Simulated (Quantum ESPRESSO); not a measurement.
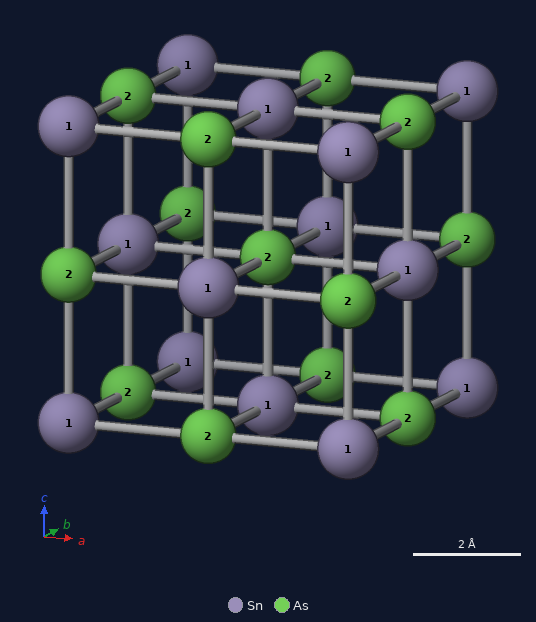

Fig. 1: The input geometry (ball-and-stick view of the cell 4 times as large as that of the calculation, set on its symmetry axes, seen slightly off an axis; atoms are numbered from 1 in the order of the input).

## Run report: SnAs, band-structure run (part 1 of 2)

- system: SnAs (Fm-3m, 2 atoms in the cell)
- method: Kohn-Sham DFT of a periodic cell, PBE, spin-orbit coupling, PseudoDojo 0.4 FR PBE standard, no spin polarisation (Quantum ESPRESSO 7.5)

The structure derives from an entry of the Crystallography Open Database.

The input:
```
&CONTROL
  calculation = 'scf'
  prefix = 'pwscf'
  outdir = './tmp'
  pseudo_dir = './pseudo'
  tprnfor = .true.
  tstress = .true.
  disk_io = 'low'
/
&SYSTEM
  ibrav = 0
  nat = 2
  ntyp = 2
  ecutwfc = 84
  nbnd = 44
  occupations = 'smearing'
  smearing = 'fd'
  degauss = 0.00367493
  noncolin = .true.
  lspinorb = .true.
/
&ELECTRONS
  conv_thr = 4d-10
  electron_maxstep = 120
  mixing_beta = 0.5
/
ATOMIC_SPECIES
Sn   118.7100 Sn.upf
As    74.9216 As.upf
CELL_PARAMETERS angstrom
   0.0000000000    2.8405000000    2.8405000000
   2.8405000000    0.0000000000    2.8405000000
   2.8405000000    2.8405000000    0.0000000000
ATOMIC_POSITIONS crystal
Sn     0.0000000000    0.0000000000    0.0000000000
As     0.5000000000    0.5000000000    0.5000000000
K_POINTS automatic
8 8 8 0 0 0
```

File bands.in:
```
&CONTROL
  calculation = 'bands'
  prefix = 'pwscf'
  outdir = './tmp'
  pseudo_dir = './pseudo'
  disk_io = 'low'
  verbosity = 'high'
/
&SYSTEM
  ibrav = 0
  nat = 2
  ntyp = 2
  ecutwfc = 84
  nbnd = 44
  occupations = 'smearing'
  smearing = 'fd'
  degauss = 0.00367493
  noncolin = .true.
  lspinorb = .true.
/
&ELECTRONS
  conv_thr = 1d-08
  electron_maxstep = 120
  mixing_beta = 0.5
  diago_full_acc = .true.
/
ATOMIC_SPECIES
Sn   118.7100 Sn.upf
As    74.9216 As.upf
CELL_PARAMETERS angstrom
   0.0000000000    2.8405000000    2.8405000000
   2.8405000000    0.0000000000    2.8405000000
   2.8405000000    2.8405000000    0.0000000000
ATOMIC_POSITIONS crystal
Sn     0.0000000000    0.0000000000    0.0000000000
As     0.5000000000    0.5000000000    0.5000000000
K_POINTS crystal
60
 0.0000000000  0.0000000000  0.0000000000 1
 0.0625000000  0.0000000000  0.0625000000 1
 0.1250000000  0.0000000000  0.1250000000 1
 0.1875000000  0.0000000000  0.1875000000 1
 0.2500000000  0.0000000000  0.2500000000 1
 0.3125000000  0.0000000000  0.3125000000 1
 0.3750000000  0.0000000000  0.3750000000 1
 0.4375000000  0.0000000000  0.4375000000 1
 0.5000000000  0.0000000000  0.5000000000 1
 0.5000000000  0.0625000000  0.5625000000 1
 0.5000000000  0.1250000000  0.6250000000 1
 0.5000000000  0.1875000000  0.6875000000 1
 0.5000000000  0.2500000000  0.7500000000 1
 0.4375000000  0.3125000000  0.7500000000 1
 0.3750000000  0.3750000000  0.7500000000 1
 0.3375000000  0.3375000000  0.6750000000 1
 0.3000000000  0.3000000000  0.6000000000 1
 0.2625000000  0.2625000000  0.5250000000 1
 0.2250000000  0.2250000000  0.4500000000 1
 0.1875000000  0.1875000000  0.3750000000 1
 0.1500000000  0.1500000000  0.3000000000 1
 0.1125000000  0.1125000000  0.2250000000 1
 0.0750000000  0.0750000000  0.1500000000 1
 0.0375000000  0.0375000000  0.0750000000 1
 0.0000000000  0.0000000000  0.0000000000 1
 0.0625000000  0.0625000000  0.0625000000 1
 0.1250000000  0.1250000000  0.1250000000 1
 0.1875000000  0.1875000000  0.1875000000 1
 0.2500000000  0.2500000000  0.2500000000 1
 0.3125000000  0.3125000000  0.3125000000 1
 0.3750000000  0.3750000000  0.3750000000 1
 0.4375000000  0.4375000000  0.4375000000 1
 0.5000000000  0.5000000000  0.5000000000 1
 0.5250000000  0.4500000000  0.5250000000 1
 0.5500000000  0.4000000000  0.5500000000 1
 0.5750000000  0.3500000000  0.5750000000 1
 0.6000000000  0.3000000000  0.6000000000 1
 0.6250000000  0.2500000000  0.6250000000 1
 0.5833333333  0.2500000000  0.6666666667 1
 0.5416666667  0.2500000000  0.7083333333 1
 0.5000000000  0.2500000000  0.7500000000 1
 0.5000000000  0.2857142857  0.7142857143 1
 0.5000000000  0.3214285714  0.6785714286 1
 0.5000000000  0.3571428571  0.6428571429 1
 0.5000000000  0.3928571429  0.6071428571 1
 0.5000000000  0.4285714286  0.5714285714 1
 0.5000000000  0.4642857143  0.5357142857 1
 0.5000000000  0.5000000000  0.5000000000 1
 0.4821428571  0.4821428571  0.5357142857 1
 0.4642857143  0.4642857143  0.5714285714 1
 0.4464285714  0.4464285714  0.6071428571 1
 0.4285714286  0.4285714286  0.6428571429 1
 0.4107142857  0.4107142857  0.6785714286 1
 0.3928571429  0.3928571429  0.7142857143 1
 0.3750000000  0.3750000000  0.7500000000 1
 0.6250000000  0.2500000000  0.6250000000 1
 0.5937500000  0.1875000000  0.5937500000 1
 0.5625000000  0.1250000000  0.5625000000 1
 0.5312500000  0.0625000000  0.5312500000 1
 0.5000000000  0.0000000000  0.5000000000 1
```

Run on 1 thread of Intel Xeon (Sapphire Rapids), 16 GiB of memory available, shared host.

Run as:
```bash
OMP_NUM_THREADS=1 pw.x -in pw.in > pw.out
OMP_NUM_THREADS=1 pw.x -in bands.in > bands.out
```

The program's output:
```
This program is part of the open-source Quantum ESPRESSO suite
     for quantum simulation of materials; please cite
         "P. Giannozzi et al., J. Phys.:Condens. Matter 21 395502 (2009);
         "P. Giannozzi et al., J. Phys.:Condens. Matter 29 465901 (2017);
         "P. Giannozzi et al., J. Chem. Phys. 152 154105 (2020);
          URL
     in publications or presentations arising from this work. More details at

     Message from routine setup:
     using ibrav=0 with symmetry is DISCOURAGED, use correct ibrav instead

     G-vector sticks info
     --------------------
     sticks:   dense  smooth     PW     G-vecs:    dense   smooth      PW
     Sum        1345    1345    379                32311    32311    5029

     Using Slab Decomposition

     bravais-lattice index     =            0
     lattice parameter (alat)  =       7.5912  a.u.
     unit-cell volume          =     309.3221 (a.u.)^3
     number of atoms/cell      =            2
     number of atomic types    =            2
     number of electrons       =        29.00
     number of Kohn-Sham states=           44
     kinetic-energy cutoff     =      84.0000  Ry
     charge density cutoff     =     336.0000  Ry
     scf convergence threshold =      4.0E-10
     mixing beta               =       0.5000
     number of iterations used =            8  plain     mixing
     Exchange-correlation= PBE
                           (   1   4   3   4   0   0   0)
     Non magnetic calculation with spin-orbit

     celldm(1)=   7.591169  celldm(2)=   0.000000  celldm(3)=   0.000000
     celldm(4)=   0.000000  celldm(5)=   0.000000  celldm(6)=   0.000000

     crystal axes: (cart. coord. in units of alat)
               a(1) = (   0.000000   0.707107   0.707107 )
               a(2) = (   0.707107   0.000000   0.707107 )
               a(3) = (   0.707107   0.707107   0.000000 )

     reciprocal axes: (cart. coord. in units 2 pi/alat)
               b(1) = ( -0.707107  0.707107  0.707107 )
               b(2) = (  0.707107 -0.707107  0.707107 )
               b(3) = (  0.707107  0.707107 -0.707107 )

     PseudoPot. # 1 for Sn read from file:
     Sn.upf
     Pseudo is Norm-conserving + core correction, Zval = 14.0
     Generated using ONCVPSP code by D. R. Hamann
     Using radial grid of 1668 points, 10 beta functions with:
                l(1) =   0
                l(2) =   0
                l(3) =   1
                l(4) =   1
                l(5) =   1
                l(6) =   1
                l(7) =   2
                l(8) =   2
                l(9) =   2
               l(10) =   2

     PseudoPot. # 2 for As read from file:
     As.upf
     Pseudo is Norm-conserving + core correction, Zval = 15.0
     Generated using ONCVPSP code by D. R. Hamann
     Using radial grid of 1358 points, 10 beta functions with:
                l(1) =   0
                l(2) =   0
                l(3) =   1
                l(4) =   1
                l(5) =   1
                l(6) =   1
                l(7) =   2
                l(8) =   2
                l(9) =   2
               l(10) =   2

     atomic species   valence    mass     pseudopotential
     Sn               14.00   118.71000     Sn( 1.00)
     As               15.00    74.92160     As( 1.00)

     48 Sym. Ops., with inversion, found

   Cartesian axes

     site n.     atom                  positions (alat units)
         1        Sn     tau(   1) = (   0.0000000   0.0000000   0.0000000  )
         2        As     tau(   2) = (   0.7071068   0.7071068   0.7071068  )

     number of k points=    29  Fermi-Dirac smearing, width (Ry)=  0.0037
                       cart. coord. in units 2pi/alat
        k(    1) = (   0.0000000   0.0000000   0.0000000), wk =   0.0019531
        k(    2) = (   0.0883883   0.0883883  -0.0883883), wk =   0.0156250
        k(    3) = (   0.1767767   0.1767767  -0.1767767), wk =   0.0156250
        k(    4) = (   0.2651650   0.2651650  -0.2651650), wk =   0.0156250
        k(    5) = (  -0.3535534  -0.3535534   0.3535534), wk =   0.0078125
        k(    6) = (   0.1767767   0.0000000   0.0000000), wk =   0.0117188
        k(    7) = (   0.2651650   0.0883883  -0.0883883), wk =   0.0468750
        k(    8) = (   0.3535534   0.1767767  -0.1767767), wk =   0.0468750
        k(    9) = (  -0.2651650  -0.4419417   0.4419417), wk =   0.0468750
        k(   10) = (  -0.1767767  -0.3535534   0.3535534), wk =   0.0468750
        k(   11) = (  -0.0883883  -0.2651650   0.2651650), wk =   0.0468750
        k(   12) = (   0.0000000  -0.1767767   0.1767767), wk =   0.0234375
        k(   13) = (   0.3535534   0.0000000   0.0000000), wk =   0.0117188
        k(   14) = (   0.4419417   0.0883883  -0.0883883), wk =   0.0468750
        k(   15) = (  -0.1767767  -0.5303301   0.5303301), wk =   0.0468750
        k(   16) = (  -0.0883883  -0.4419417   0.4419417), wk =   0.0468750
        k(   17) = (   0.0000000  -0.3535534   0.3535534), wk =   0.0234375
        k(   18) = (   0.5303301  -0.0000000   0.0000000), wk =   0.0117188
        k(   19) = (  -0.0883883  -0.6187184   0.6187184), wk =   0.0468750
        k(   20) = (   0.0000000  -0.5303301   0.5303301), wk =   0.0234375
        k(   21) = (  -0.7071068   0.0000000   0.0000000), wk =   0.0058594
        k(   22) = (   0.3535534   0.1767767   0.0000000), wk =   0.0468750
        k(   23) = (  -0.2651650  -0.4419417   0.6187184), wk =   0.0937500
        k(   24) = (  -0.1767767  -0.3535534   0.5303301), wk =   0.0468750
        k(   25) = (  -0.1767767  -0.5303301   0.7071068), wk =   0.0468750
        k(   26) = (  -0.0883883  -0.4419417   0.6187184), wk =   0.0937500
        k(   27) = (   0.0000000  -0.3535534   0.5303301), wk =   0.0468750
        k(   28) = (  -0.7071068   0.1767767  -0.0000000), wk =   0.0234375
        k(   29) = (  -0.7071068   0.3535534   0.0000000), wk =   0.0117188

     Dense  grid:    32311 G-vectors     FFT dimensions: (  45,  45,  45)

     Initial potential from superposition of free atoms

     starting charge      28.9982, renormalised to      29.0000
     Starting wfcs are   36 randomized atomic wfcs +    8 random wfcs

     Self-consistent Calculation

     iteration #  1     ecut=    84.00 Ry     beta= 0.50
     Davidson diagonalization with overlap
     ethr =  1.00E-02,  avg # of iterations =  4.4

     Threshold (ethr) on eigenvalues was too large:
     Diagonalizing with lowered threshold

     Davidson diagonalization with overlap
     ethr =  1.02E-04,  avg # of iterations =  5.1

     total energy              =    -369.61941807 Ry
     estimated scf accuracy    <       0.02944734 Ry

     iteration #  2     ecut=    84.00 Ry     beta= 0.50
     Davidson diagonalization with overlap
     ethr =  1.02E-04,  avg # of iterations =  2.0

     total energy              =    -369.62535829 Ry
     estimated scf accuracy    <       0.00215513 Ry

     iteration #  3     ecut=    84.00 Ry     beta= 0.50
     Davidson diagonalization with overlap
     ethr =  7.43E-06,  avg # of iterations =  4.7

     total energy              =    -369.62565272 Ry
     estimated scf accuracy    <       0.00046423 Ry

     iteration #  4     ecut=    84.00 Ry     beta= 0.50
     Davidson diagonalization with overlap
     ethr =  1.60E-06,  avg # of iterations =  2.7

     total energy              =    -369.62567343 Ry
     estimated scf accuracy    <       0.00001242 Ry

     iteration #  5     ecut=    84.00 Ry     beta= 0.50
     Davidson diagonalization with overlap
     ethr =  4.28E-08,  avg # of iterations =  2.1

     total energy              =    -369.62567566 Ry
     estimated scf accuracy    <       0.00000081 Ry

     iteration #  6     ecut=    84.00 Ry     beta= 0.50
     Davidson diagonalization with overlap
     ethr =  2.80E-09,  avg # of iterations =  2.0

     total energy              =    -369.62567581 Ry
     estimated scf accuracy    <       0.00000002 Ry

     iteration #  7     ecut=    84.00 Ry     beta= 0.50
     Davidson diagonalization with overlap
     ethr =  6.62E-11,  avg # of iterations =  2.8

     total energy              =    -369.62567582 Ry
     estimated scf accuracy    <          3.1E-09 Ry

     iteration #  8     ecut=    84.00 Ry     beta= 0.50
     Davidson diagonalization with overlap
     ethr =  1.06E-11,  avg # of iterations =  2.0

     End of self-consistent calculation

          k = 0.0000 0.0000 0.0000 (  4015 PWs)   bands (ev):

   -24.2300 -24.2300 -24.2300 -24.2300 -23.5035 -23.5035 -23.5035 -23.5035
   -23.5004 -23.5004 -10.4293 -10.4293 -10.4293 -10.4293  -9.3950  -9.3950
    -9.3950  -9.3950  -9.3909  -9.3909  -1.5794  -1.5794   9.2860   9.2860
    10.3548  10.3548  10.8063  10.8063  10.8063  10.8063  16.8576  16.8576
    17.6373  17.6373  17.6373  17.6373  17.7966  17.7966  17.7966  17.7966
    17.8513  17.8513  19.9464  20.7348

          k = 0.0884 0.0884-0.0884 (  3990 PWs)   bands (ev):

   -24.2299 -24.2299 -24.2298 -24.2298 -23.5035 -23.5035 -23.5033 -23.5033
   -23.5003 -23.5003 -10.4298 -10.4298 -10.4280 -10.4280  -9.3972  -9.3972
    -9.3935  -9.3935  -9.3887  -9.3887  -1.3885  -1.3885   7.8486   7.8486
    10.5092  10.5092  10.8203  10.8203  11.7281  11.7281  15.9457  15.9457
    16.5130  16.5130  16.5332  16.5332  17.8822  17.8822  18.2641  18.2641
    18.2859  18.2859  21.4391  21.4392

          k = 0.1768 0.1768-0.1768 (  4014 PWs)   bands (ev):

   -24.2298 -24.2298 -24.2295 -24.2295 -23.5034 -23.5034 -23.5029 -23.5029
   -23.5000 -23.5000 -10.4310 -10.4310 -10.4249 -10.4249  -9.4028  -9.4028
    -9.3897  -9.3897  -9.3834  -9.3834  -0.8328  -0.8328   5.8620   5.8620
    10.6320  10.6320  10.9013  10.9013  12.5021  12.5021  14.5612  14.5612
    14.9870  14.9870  15.3470  15.3470  18.4311  18.4311  19.4196  19.4196
    19.4198  19.4198  24.3888  24.3888

          k = 0.2652 0.2652-0.2652 (  4020 PWs)   bands (ev):

   -24.2296 -24.2296 -24.2291 -24.2291 -23.5033 -23.5033 -23.5025 -23.5025
   -23.4997 -23.4997 -10.4322 -10.4322 -10.4219 -10.4219  -9.4083  -9.4083
    -9.3858  -9.3858  -9.3781  -9.3781  -0.0070  -0.0070   4.0842   4.0842
    10.8615  10.8615  11.0851  11.0851  12.6531  12.6531  13.4579  13.4579
    13.8211  13.8211  14.5708  14.5708  20.0610  20.0610  21.1665  21.1665
    21.1921  21.1921  25.2690  25.2690

          k =-0.3536-0.3536 0.3536 (  4044 PWs)   bands (ev):
```

Cost: the PBE band structure with spin-orbit coupling behind this (2 atoms in its input) took 7 min (wall time) on one thread of Intel Xeon Platinum 8488C (Sapphire Rapids). The machine was shared with other jobs, which can slow a run.
